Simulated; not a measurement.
**C2H4OSeSi: inputs that go wrong**

Aim: try 3 inputs for C2H4OSeSi as typed, read how each ends, and find what has to change.

Program: an electronic-structure code, Gaussian basis. Level of theory: the settings change from run to run. These are calculated values, not measurements.

## (1) The molecule

The structure was relaxed beforehand with PBE0-D4 in a triple-zeta def2 set.

SMILES `O[SiH]1C=C1[SeH]`, 9 atoms, charge 0, spin multiplicity 1.

Atoms are counted from 1 here; the program's logs count them from 0.

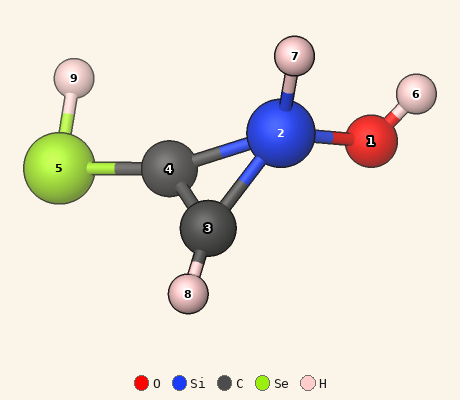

The structure; oxygen red, silicon blue, carbon dark grey, selenium green, hydrogen pink; atoms are numbered from 1 in the order of the file.

## (2) Attempt 1

in.yaml

```yaml
crystal:
  periodic: [false, false, false]
  atoms:
    - {symbol: O, position_ang: [-0.533416, 0.678613, -1.961962]}
    - {symbol: Si, position_ang: [0.471442, 0.350987, -0.709558]}
    - {symbol: C, position_ang: [0.592281, -1.271325, 0.006656]}
    - {symbol: C, position_ang: [-0.105196, -0.429407, 0.800251]}
    - {symbol: Se, position_ang: [-1.001944, -0.638804, 2.426623]}
    - {symbol: H, position_ang: [-0.353913, 1.477112, -2.460848]}
    - {symbol: H, position_ang: [1.572734, 1.340394, -0.716408]}
    - {symbol: H, position_ang: [0.854462, -2.321164, 0.059073]}
    - {symbol: H, position_ang: [-1.408049, 0.767292, 2.538973]}
basis:
  gaussian: {orbitals: aug-cc-pVDZ, final_grid: {core_spheres: 1, valence_spheres: 1, degree: 3}}
hamiltonian: {xc: {name: PBE}}
```

On the command line:

```console
$ dft run in.yaml --threads 4 --pin off --events-out ev --progress --plain --max-ram 10444MiB
```

Output:

```text
Functional definition: PBE
  name "PBE"
  cite "Perdew, Burke & Ernzerhof, Phys. Rev. Lett. 77, 3865 (1996) doi:10.1103/PhysRevLett.77.3865"
  parent pbe
  parameter kappa = 0.804
  parameter beta = 0.06672455060314922
  exchange = pbe_x(kappa = kappa, mu = beta*pi^2/3)
  correlation = pbe_c(beta = beta)
1649 factors; their error is unknown
mean field evaluation 1: about -77359.5471 eV, gradient 1.2e2 eV
mean field evaluation 2: about -77016.5800 eV, gradient 2.7e2 eV
mean field evaluation 4: about -77390.6672 eV, gradient 3.0e1 eV
mean field evaluation 8: about -77393.5733 eV, gradient 6.5e-1 eV
mean field evaluation 16: about -77407.1988 eV, gradient 3.0e1 eV
mean field evaluation 32: about -77474.3847 eV, gradient 3.2e1 eV
a density is far from that of the atoms, so the factors are made again for it
2097 factors; integrals over basis functions are off by at most 5.7e-4 eV
mean field evaluation 64: about -77437.0414 eV, gradient 4.1e1 eV
mean field -77479.21713126 eV, -2847.3087122741 hartree, gradient 2.4e-5 eV, S^2 0.000000; 0 other end points of the search recorded, 0 dependent functions left out
reference -77479.21714858 eV, -2847.3087129106 hartree; 36, 36 occupied and 132, 132 virtual orbitals, 2097 factors
Total energy: -77479.21714858 eV, -2847.3087129106 hartree
```

Wall time 10 s (4 threads of Arm Neoverse V1, shared host).

What is wrong: It ended without an error, which proves nothing about the input. The integration grid is far too coarse. Its energy carries the error of the grid. To mend it, drop final_grid and take the default grid.

## (3) Attempt 2

in.yaml

```yaml
crystal:
  periodic: [true, true, true]
  atoms:
    - {symbol: O, position_ang: [-0.556188, 0.671383, -2.020323]}
    - {symbol: Si, position_ang: [0.482526, 0.356359, -0.710719]}
    - {symbol: C, position_ang: [0.552700, -1.219457, -0.007975]}
    - {symbol: C, position_ang: [-0.134872, -0.426743, 0.854259]}
    - {symbol: Se, position_ang: [-0.950248, -0.625000, 2.403165]}
    - {symbol: H, position_ang: [-0.385037, 1.521335, -2.476309]}
    - {symbol: H, position_ang: [1.564382, 1.418043, -0.710468]}
    - {symbol: H, position_ang: [0.826191, -2.337556, 0.102030]}
    - {symbol: H, position_ang: [-1.429022, 0.784163, 2.598998]}
basis:
  gaussian: {orbitals: aug-pcseg-2}
hamiltonian: {xc: {name: B3LYP5}}
output: {forces: true}
```

Same command.

Output:

```text
Error: YAML parse error: error: line 2 column 3: crystal: missing field `lattice` (a structure is typed as `lattice` and `atoms`, a molecule's as `atoms` in Å alone, or read from a run's directory, `checkpoint`)
 --> <input>:2:3
  |
1 | crystal:
2 |   periodic: [true, true, true]
  |   ^ crystal: missing field `lattice` (a structure is typed as `lattice` and `atoms`, a molecule's as `atoms` in Å alone, or read from a run's directory, `checkpoint`)
3 |   atoms:
4 |     - {symbol: O, position_ang: [-0.556188, 0.671383, -2.020323]}
  |
```

It took 0.05 s on 4 threads of Arm Neoverse V1, shared host.

**Diagnosis.** Refused before any calculation. The molecule is marked periodic without a cell. Its coordinates are also moved off the relaxed structure (shortest distance 0.98 Å, against 0.96 Å), and have to be restored too. Fix: set periodic to false, or give a lattice.

## (4) Attempt 3

in.yaml

```yaml
crystal:
  periodic: [false, false, false]
  atoms:
    - {symbol: O, position_ang: [-1.173515, 1.492948, -4.316317]}
    - {symbol: Si, position_ang: [1.037173, 0.772171, -1.561027]}
    - {symbol: C, position_ang: [1.303017, -2.796914, 0.014643]}
    - {symbol: C, position_ang: [-0.231431, -0.944694, 1.760553]}
    - {symbol: Se, position_ang: [-2.204277, -1.405369, 5.338571]}
    - {symbol: H, position_ang: [-0.778608, 3.249646, -5.413867]}
    - {symbol: H, position_ang: [3.460014, 2.948867, -1.576098]}
    - {symbol: H, position_ang: [1.879816, -5.106560, 0.129960]}
    - {symbol: H, position_ang: [-3.097709, 1.688043, 5.585740]}
basis:
  gaussian: {orbitals: 6-31G}
hamiltonian: {xc: {name: HF}}
correlation: {method: ccsd}
```

Launched as before.

Output:

```text
Functional definition: HF
  name "HF"
  cite "Fock, Z. Phys. 61, 126 (1930) doi:10.1007/BF01340294"
  parent pbe
  exchange = exact_x
  correlation = 0
854 factors; integrals over basis functions are off by at most 7.4e-4 eV
mean field evaluation 1: about -77199.4323 eV, gradient 8.4e1 eV
mean field evaluation 2: about -77199.4566 eV, gradient 8.4e1 eV
mean field evaluation 4: about -76971.2680 eV, gradient 2.1e2 eV
mean field evaluation 8: about -77263.8140 eV, gradient 3.4e1 eV
mean field evaluation 16: about -77270.2641 eV, gradient 5.0e-1 eV
mean field evaluation 32: about -76971.4973 eV, gradient 2.1e2 eV
mean field evaluation 64: about -77264.8212 eV, gradient 2.1e1 eV
mean field evaluation 96: about -77270.3840 eV, gradient 3.4e-1 eV
mean field evaluation 128: about -77270.2564 eV, gradient 1.1e0 eV
mean field evaluation 160: about -77270.3717 eV, gradient 3.2e-4 eV
mean field evaluation 192: about -77241.6070 eV, gradient 7.0e1 eV
mean field evaluation 224: about -77266.4716 eV, gradient 8.5e0 eV
mean field evaluation 256: about -77255.9200 eV, gradient 2.7e1 eV
mean field evaluation 288: about -77259.6775 eV, gradient 9.6e0 eV
mean field evaluation 320: about -77260.3728 eV, gradient 1.8e1 eV
mean field evaluation 352: about -77270.3646 eV, gradient 1.2e-1 eV
mean field evaluation 384: about -77263.9868 eV, gradient 5.9e0 eV
mean field evaluation 416: about -77266.7524 eV, gradient 1.3e1 eV
mean field evaluation 448: about -77268.6327 eV, gradient 4.1e0 eV
mean field evaluation 480: about -77267.6010 eV, gradient 4.8e0 eV
mean field evaluation 512: about -77264.2826 eV, gradient 2.2e1 eV
mean field evaluation 544: about -77215.4102 eV, gradient 1.2e2 eV
mean field evaluation 576: about -77264.9493 eV, gradient 1.0e1 eV
mean field evaluation 608: about -77261.4289 eV, gradient 6.9e0 eV
mean field evaluation 640: about -77269.9112 eV, gradient 4.8e0 eV
mean field evaluation 672: about -77270.0456 eV, gradient 3.1e-3 eV
mean field evaluation 704: about -77270.3717 eV, gradient 8.8e-6 eV
mean field -77270.39262294 eV, -2839.6345531398 hartree, gradient 3.0e-6 eV, S^2 0.000000; 14 other end points of the search recorded, 0 dependent functions left out; unrestricted orbitals would lower it
mean field evaluation 736: about -77289.0699 eV, gradient 1.0e-1 eV
mean field evaluation 768: about -77267.5964 eV, gradient 6.9e0 eV
mean field evaluation 800: about -77274.5572 eV, gradient 7.1e0 eV
mean field evaluation 832: about -77289.0425 eV, gradient 1.5e-2 eV
mean field evaluation 864: about -77288.9848 eV, gradient 1.6e-1 eV
mean field evaluation 896: about -77288.4706 eV, gradient 2.0e-1 eV
mean field evaluation 928: about -77270.4192 eV, gradient 2.6e1 eV
mean field evaluation 960: about -77289.6459 eV, gradient 8.2e-2 eV
mean field evaluation 992: about -77289.6801 eV, gradient 4.8e-3 eV
mean field evaluation 1024: about -77270.3676 eV, gradient 2.2e-1 eV
mean field evaluation 1056: about -77288.8626 eV, gradient 6.6e0 eV
mean field evaluation 1088: about -77289.6690 eV, gradient 1.6e-1 eV
mean field evaluation 1120: about -77291.1149 eV, gradient 6.8e0 eV
mean field evaluation 1152: about -77289.5375 eV, gradient 4.5e-1 eV
mean field evaluation 1184: about -77291.9881 eV, gradient 5.5e-1 eV
mean field evaluation 1216: about -77291.9426 eV, gradient 3.8e-1 eV
mean field evaluation 1248: about -77292.0942 eV, gradient 1.6e-1 eV
mean field evaluation 1280: about -77292.1294 eV, gradient 5.3e-2 eV
mean field evaluation 1312: about -77260.2680 eV, gradient 4.8e1 eV
mean field evaluation 1344: about -77273.2474 eV, gradient 1.7e1 eV
mean field evaluation 1376: about -77291.0686 eV, gradient 6.7e0 eV
mean field evaluation 1408: about -77292.1305 eV, gradient 1.2e-1 eV
mean field evaluation 1440: about -77292.1131 eV, gradient 1.9e-1 eV
mean field evaluation 1472: about -77291.9145 eV, gradient 6.4e-1 eV
mean field evaluation 1504: about -77291.4794 eV, gradient 1.5e-1 eV
mean field evaluation 1536: about -77292.0836 eV, gradient 6.2e-1 eV
mean field evaluation 1568: about -77291.9162 eV, gradient 5.3e-1 eV
mean field evaluation 1600: about -77292.2484 eV, gradient 6.0e-1 eV
mean field evaluation 1632: about -77292.2984 eV, gradient 5.1e-2 eV
mean field evaluation 1664: about -77292.3603 eV, gradient 4.9e-3 eV
mean field evaluation 1696: about -77288.9079 eV, gradient 1.5e1 eV
mean field evaluation 1728: about -77292.3688 eV, gradient 2.1e-2 eV
mean field evaluation 1760: about -77292.3692 eV, gradient 8.6e-3 eV
mean field evaluation 1792: about -77292.2238 eV, gradient 4.2e-1 eV
mean field evaluation 1824: about -77291.7657 eV, gradient 3.2e-1 eV
mean field evaluation 1856: about -77291.4432 eV, gradient 3.9e-1 eV
mean field evaluation 1888: about -77292.2544 eV, gradient 4.1e-1 eV
mean field evaluation 1920: about -77292.2641 eV, gradient 9.8e-2 eV
mean field evaluation 1952: about -77292.4195 eV, gradient 6.5e-2 eV
mean field evaluation 1984: about -77292.3758 eV, gradient 8.1e-4 eV
mean field evaluation 2016: about -77291.3411 eV, gradient 5.8e0 eV
mean field evaluation 2048: about -77292.4354 eV, gradient 3.7e-2 eV
mean field evaluation 2080: about -77292.2324 eV, gradient 2.6e0 eV
mean field evaluation 2112: about -77291.9057 eV, gradient 4.1e-1 eV
mean field evaluation 2144: about -77292.3420 eV, gradient 1.9e-1 eV
mean field evaluation 2176: about -77292.1755 eV, gradient 1.9e-1 eV
mean field evaluation 2208: about -77292.4239 eV, gradient 9.8e-2 eV
Error: SIGTERM received: run cancelled behind 2236 evaluations of the mean field
```

Run time: 91 s. Hardware: 4 threads of Arm Neoverse V1, shared host.

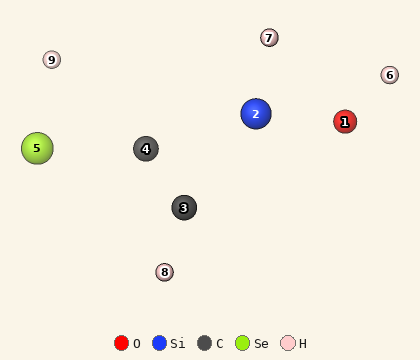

The geometry of this input.

Diagnosis: The run hit its time limit. The geometry is stretched to more than twice its size. The shortest distance is 2.11 Å (O1–H6), against 0.96 Å in the relaxed molecule. Fix: use the relaxed coordinates.

## (5) How the tries ended

```tsv
attempt	level	ended	cause	time
1	PBE/aug-cc-pVDZ	converged	the integration grid is far too coarse	10 s
2	B3LYP5/aug-pcseg-2	refused	the molecule is marked periodic without a cell	0.05 s
3	CCSD/6-31G	timeout	the geometry is stretched to more than twice its size	91 s
```

In words: 1 converged, 1 refused, 1 timeout. A refusal costs next to no computing time. The dangerous case is the input that converges on a wrong geometry, charge, spin, basis or grid: often only a look at the input shows it.
